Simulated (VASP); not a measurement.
## Geometry relaxation, with input and output: C (part 1 of 3)

The run: geometry relaxation of C (4 atoms in the cell). Method and program: Kohn-Sham DFT of a periodic cell, PBE with D3(BJ), VASP PAW PBE potentials, recommended, no spin polarisation (VASP 6.6.1).

The structure derives from an entry of the Crystallography Open Database.

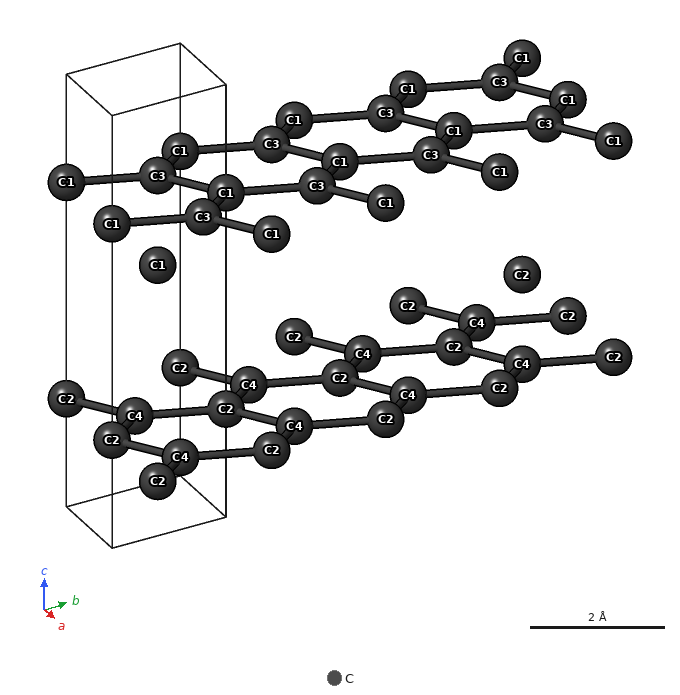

Figure 1. The structure as given in the input (ball-and-stick view of the cell of the calculation, repeated 2 × 4 × 1, seen slightly off an axis; atoms are numbered from 1 in the order of the input). An atom can appear more than once, as a periodic image. Near neighbours in the periodic cell (some may lie outside the picture): C has 3 C at 1.42 Å.

### INCAR
```
PREC     = Accurate       # precision mode
ENCUT    = 520            # plane-wave cutoff, eV
EDIFF    = 1E-7           # SCF threshold, eV
ISMEAR   = 0              # smearing method
SIGMA    = 0.02           # smearing width, eV
LREAL    = F              # projectors in reciprocal space
LASPH    = T              # aspherical terms in the spheres
NELM     = 80             # most SCF steps
ALGO     = Fast           # electronic algorithm
ISIF     = 3              # what is computed and relaxed
LWAVE    = F              # write WAVECAR
LCHARG   = F              # write CHGCAR
GGA      = PE             # functional
IVDW     = 12             # dispersion correction
IBRION   = 2              # ionic algorithm
NSW      = 80             # ionic steps
EDIFFG   = -0.002         # ionic threshold
KPAR     = 4
```

### KPOINTS
```
Automatic mesh
0
Gamma
  15 15 6
```

### POSCAR
```
C
1.0
    2.4560000000      0.0000000000      0.0000000000
   -1.2280000000      2.1269583900      0.0000000000
    0.0000000000      0.0000000000      6.6960000000
C
4
Direct
    0.0000000000      0.0000000000      0.7500000000
    0.0000000000      0.0000000000      0.2500000000
    0.3333333300      0.6666666700      0.7500000000
    0.6666666700      0.3333333300      0.2500000000
```

Run as:
```bash
cat potpaw_PBE.64/C/POTCAR > POTCAR
mpirun -np 4 vasp_std > vasp.out
```

### OSZICAR
```
N       E                     dE             d eps       ncg     rms          rms(c)
DAV:   1     0.472254265141E+02    0.47225E+02   -0.84381E+03  2608   0.124E+03
DAV:   2    -0.356090261581E+02   -0.82834E+02   -0.76614E+02  3556   0.230E+02
DAV:   3    -0.392329192569E+02   -0.36239E+01   -0.35959E+01  3288   0.492E+01
DAV:   4    -0.392772938998E+02   -0.44375E-01   -0.44300E-01  3240   0.624E+00
DAV:   5    -0.392782389407E+02   -0.94504E-03   -0.94468E-03  3248   0.877E-01    0.906E+00
RMM:   6    -0.374030746370E+02    0.18752E+01   -0.16896E+00  2592   0.927E+00    0.527E+00
RMM:   7    -0.368213491185E+02    0.58173E+00   -0.29519E+00  2610   0.127E+01    0.136E+00
RMM:   8    -0.368517850220E+02   -0.30436E-01   -0.26759E-01  2592   0.394E+00    0.761E-01
RMM:   9    -0.368329027856E+02    0.18882E-01   -0.58913E-02  2592   0.204E+00    0.987E-02
RMM:  10    -0.368340276544E+02   -0.11249E-02   -0.10924E-02  2612   0.982E-01    0.934E-02
RMM:  11    -0.368345965598E+02   -0.56891E-03   -0.65363E-03  2594   0.674E-01    0.215E-01
RMM:  12    -0.368348355682E+02   -0.23901E-03   -0.14399E-03  2605   0.353E-01    0.237E-01
RMM:  13    -0.368347787753E+02    0.56793E-04   -0.19582E-04  2671   0.130E-01    0.223E-01
RMM:  14    -0.368347419058E+02    0.36869E-04   -0.46510E-05  2661   0.590E-02    0.216E-01
RMM:  15    -0.368346780134E+02    0.63892E-04   -0.10763E-05  2592   0.285E-02    0.200E-01
RMM:  16    -0.368345525630E+02    0.12545E-03   -0.34834E-05  2592   0.449E-02    0.170E-01
RMM:  17    -0.368344306692E+02    0.12189E-03   -0.66507E-05  2592   0.641E-02    0.129E-01
RMM:  18    -0.368343402310E+02    0.90438E-04   -0.77717E-05  2599   0.716E-02    0.836E-02
RMM:  19    -0.368342910791E+02    0.49152E-04   -0.88372E-05  2608   0.769E-02    0.337E-02
RMM:  20    -0.368342853194E+02    0.57596E-05   -0.29031E-05  2592   0.477E-02    0.861E-03
RMM:  21    -0.368342853862E+02   -0.66749E-07   -0.25169E-06  2592   0.155E-02    0.339E-03
RMM:  22    -0.368342854496E+02   -0.63415E-07   -0.19170E-07  1878   0.405E-03
   1 F= -.37461609E+02 E0= -.37461520E+02  d E =-.374616E+02
       N       E                     dE             d eps       ncg     rms          rms(c)
DAV:   1    -0.368203822867E+02    0.13903E-01   -0.86641E-01  3004   0.970E+00    0.655E-01
RMM:   2    -0.368156672709E+02    0.47150E-02   -0.13624E-02  2594   0.102E+00    0.421E-01
RMM:   3    -0.368125345506E+02    0.31327E-02   -0.49055E-03  2592   0.605E-01    0.274E-02
RMM:   4    -0.368126057526E+02   -0.71202E-04   -0.55630E-04  2629   0.209E-01    0.148E-02
RMM:   5    -0.368126227409E+02   -0.16988E-04   -0.91973E-05  2652   0.868E-02    0.297E-03
RMM:   6    -0.368126247054E+02   -0.19645E-05   -0.18666E-05  2672   0.361E-02    0.768E-04
RMM:   7    -0.368126250773E+02   -0.37186E-06   -0.36083E-06  2456   0.158E-02    0.983E-04
RMM:   8    -0.368126251356E+02   -0.58343E-07   -0.83344E-07  2207   0.720E-03
   2 F= -.37435709E+02 E0= -.37435623E+02  d E =0.258998E-01
       N       E                     dE             d eps       ncg     rms          rms(c)
DAV:   1    -0.368440402656E+02   -0.31415E-01   -0.44738E-01  2932   0.702E+00    0.475E-01
RMM:   2    -0.368415165204E+02    0.25237E-02   -0.57275E-03  2592   0.701E-01    0.302E-01
RMM:   3    -0.368399381812E+02    0.15783E-02   -0.24146E-03  2592   0.429E-01    0.179E-02
RMM:   4    -0.368399670112E+02   -0.28830E-04   -0.22456E-04  2614   0.142E-01    0.113E-02
RMM:   5    -0.368399742339E+02   -0.72227E-05   -0.37817E-05  2640   0.576E-02    0.277E-03
RMM:   6    -0.368399751707E+02   -0.93681E-06   -0.71554E-06  2615   0.236E-02    0.408E-04
RMM:   7    -0.368399753422E+02   -0.17155E-06   -0.14695E-06  2288   0.105E-02    0.489E-04
RMM:   8    -0.368399753922E+02   -0.49960E-07   -0.33052E-07  1890   0.485E-03
   3 F= -.37466748E+02 E0= -.37466660E+02  d E =-.513915E-02
       N       E                     dE             d eps       ncg     rms          rms(c)
DAV:   1    -0.368399587324E+02    0.16610E-04   -0.30329E-05  3116   0.575E-02    0.432E-03
RMM:   2    -0.368399586594E+02    0.72921E-07   -0.45111E-07  1882   0.610E-03
   4 F= -.37466749E+02 E0= -.37466661E+02  d E =-.513959E-02
       N       E                     dE             d eps       ncg     rms          rms(c)
DAV:   1    -0.368402268890E+02   -0.26816E-03   -0.54253E-04  2972   0.192E-01    0.156E-02
RMM:   2    -0.368402160922E+02    0.10797E-04   -0.12634E-05  2592   0.285E-02    0.839E-03
RMM:   3    -0.368402116608E+02    0.44314E-05   -0.15445E-05  2592   0.278E-02    0.162E-03
RMM:   4    -0.368402117572E+02   -0.96419E-07   -0.11761E-06  2464   0.104E-02    0.167E-03
RMM:   5    -0.368402117775E+02   -0.20269E-07   -0.21058E-07  1835   0.405E-03
   5 F= -.37466757E+02 E0= -.37466669E+02  d E =-.848202E-05
       N       E                     dE             d eps       ncg     rms          rms(c)
DAV:   1    -0.368408569932E+02   -0.64524E-03   -0.28382E-03  2712   0.438E-01    0.334E-02
RMM:   2    -0.368408060852E+02    0.50908E-04   -0.61186E-05  2592   0.634E-02    0.181E-02
RMM:   3    -0.368407848887E+02    0.21197E-04   -0.72559E-05  2592   0.601E-02    0.359E-03
RMM:   4    -0.368407853967E+02   -0.50802E-06   -0.54923E-06  2603   0.224E-02    0.358E-03
RMM:   5    -0.368407854140E+02   -0.17251E-07   -0.63020E-07  2316   0.735E-03
   6 F= -.37466773E+02 E0= -.37466684E+02  d E =-.244509E-04
       N       E                     dE             d eps       ncg     rms          rms(c)
DAV:   1    -0.368422401492E+02   -0.14548E-02   -0.11627E-02  2624   0.884E-01    0.724E-02
RMM:   2    -0.368420087107E+02    0.23144E-03   -0.26882E-04  2592   0.131E-01    0.389E-02
RMM:   3    -0.368419151579E+02    0.93553E-04   -0.33061E-04  2592   0.128E-01    0.747E-03
RMM:   4    -0.368419176091E+02   -0.24512E-05   -0.25171E-05  2601   0.483E-02    0.790E-03
RMM:   5    -0.368419184673E+02   -0.85825E-06   -0.56975E-06  2610   0.210E-02    0.111E-02
RMM:   6    -0.368419178653E+02    0.60197E-06   -0.19863E-06  2592   0.133E-02    0.242E-03
RMM:   7    -0.368419175257E+02    0.33964E-06   -0.10350E-06  2592   0.802E-03    0.162E-03
RMM:   8    -0.368419175436E+02   -0.17933E-07   -0.17073E-07  1676   0.384E-03
   7 F= -.37466797E+02 E0= -.37466708E+02  d E =-.483096E-04
```

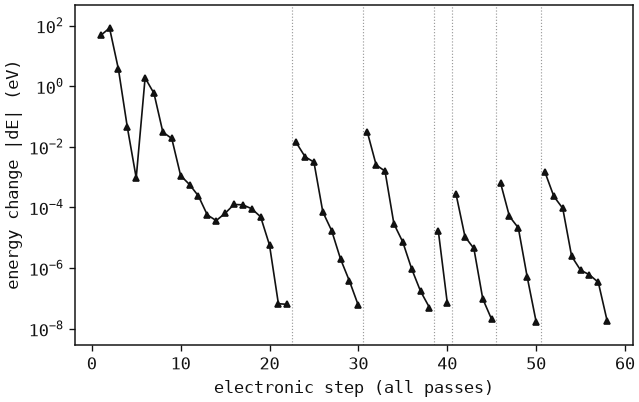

Figure 2. Convergence of the self-consistent field: energy change |dE| against the electronic step. Each stretch between dotted lines is the SCF of one geometry step of a relaxation. The 7 ionic steps take 2 to 22 electronic steps each. The density is held fixed in the first few steps, and dE rises again when its update begins.

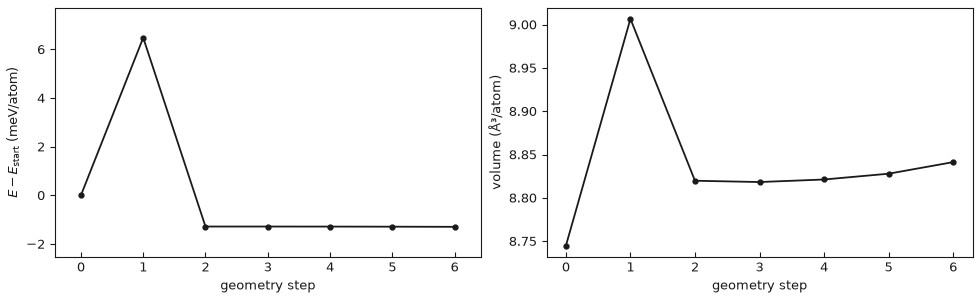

Figure 3. Progress of the relaxation, step by step (steps are counted from 0). After 6 geometry steps the energy has fallen by 1.3 meV per atom. All forces vanish by symmetry, so only the cell relaxes. The atoms keep their places relative to the cell (all moves are under 0.005 Å). 

### Parts of OUTCAR
```
PREC = Accurate
   ENCUT = 520
   EDIFF = 1E-7
   ISMEAR = 0
   LREAL = F
   LASPH = T
   NELM = 80
   ISIF = 3
   GGA = PE
   IVDW = 12
   IBRION = 2
   NSW = 80
   EDIFFG = -0.002
 IVDW          = 12
 VDW_S6        =  1.00000000  s6, scaling of the dipole-dipole dispersion
 VDW_S8        =  0.78750002  s8, scaling of the dipole-quadrupole dispersion
 VDW_A1        =  0.42890000  a1, scaling of the critical radii
 VDW_A2        =  4.44070005  a2, offset of the critical radii
 VDW_RADIUS    = 50.20216178  two-body interaction cutoff (in Angstroms)
 VDW_CNRADIUS  = 21.16708996  CN, coordination number cutoff (in Angstroms)

 ion  position               nearest neighbor table
   1  0.000  0.000  0.750-   3 1.42   3 1.42   3 1.42
   2  0.000  0.000  0.250-   4 1.42   4 1.42   4 1.42
   3  0.333  0.667  0.750-   1 1.42   1 1.42   1 1.42
   4  0.667  0.333  0.250-   2 1.42   2 1.42   2 1.42

  LATTYP: Found a hexagonal cell.
 ALAT       =     2.4560000000
 C/A-ratio  =     2.7263843648

  Lattice vectors:

 A1 = (   2.4560000000,   0.0000000000,   0.0000000000)
 A2 = (  -1.2280000000,   2.1269583900,   0.0000000000)
 A3 = (   0.0000000000,   0.0000000000,   6.6960000000)

Analysis of symmetry for initial positions (statically):
=====================================================================
 Subroutine PRICEL returns:
 Original cell was already a primitive cell.

 Routine SETGRP: Setting up the symmetry group for a
 hexagonal supercell.

 Subroutine GETGRP returns: Found 24 space group operations
 (whereof 12 operations were pure point group operations)
 out of a pool of 24 trial point group operations.

The static configuration has the point symmetry D_3d.
 The point group associated with its full space group is D_6h.

Analysis of symmetry for dynamics (positions and initial velocities):
=====================================================================
 Subroutine PRICEL returns:
 Original cell was already a primitive cell.

 Routine SETGRP: Setting up the symmetry group for a
 hexagonal supercell.

 Subroutine GETGRP returns: Found 24 space group operations
 (whereof 12 operations were pure point group operations)
 out of a pool of 24 trial point group operations.

The dynamic configuration has the point symmetry D_3d.
 The point group associated with its full space group is D_6h.

 Subroutine INISYM returns: Found 24 space group operations
 (whereof 12 operations are pure point group operations),
 and found     1 'primitive' translations

----------------------------------------------------------------------------------------

                                     Primitive cell

  volume of cell :      34.9786

  direct lattice vectors                    reciprocal lattice vectors
     2.456000000  0.000000000  0.000000000     0.407166124  0.235077471  0.000000000
    -1.228000000  2.126958390  0.000000000     0.000000000  0.470154943  0.000000000
     0.000000000  0.000000000  6.696000000     0.000000000  0.000000000  0.149342891

  length of vectors
     2.456000000  2.455999999  6.696000000     0.470154942  0.470154943  0.149342891

  position of ions in fractional coordinates (direct lattice)
     0.000000000  0.000000000  0.750000000
     0.000000000  0.000000000  0.250000000
     0.333333330  0.666666670  0.750000000
     0.666666670  0.333333330  0.250000000

  ion indices of the primitive-cell ions
   primitive index   ion index
                 1           1
                 2           2
                 3           3
                 4           4

----------------------------------------------------------------------------------------

 KPOINTS: Automatic mesh

Automatic generation of k-mesh.
 Grid dimensions read from file:
 generate k-points for:   15   15    6

 Generating k-lattice:

  Cartesian coordinates                     Fractional coordinates (reciprocal lattice)
     0.027144408  0.015671831  0.000000000     0.066666667  0.000000000  0.000000000
     0.000000000  0.031343663  0.000000000     0.000000000  0.066666667  0.000000000
     0.000000000  0.000000000  0.024890482     0.000000000  0.000000000  0.166666667

  Length of vectors
     0.031343663  0.031343663  0.024890482

  Shift w.r.t. Gamma in fractional coordinates (k-lattice)
     0.000000000  0.000000000  0.000000000

 Subroutine IBZKPT returns following result:
 ===========================================

 Found    108 irreducible k-points:
```

The PBE+D3(BJ) cell relaxation behind this (4 atoms in its input) took 48 s of wall time on 4 MPI ranks of Intel Xeon Platinum 8259CL (Skylake/Cascade Lake). The host was shared with other jobs, which can slow a run.
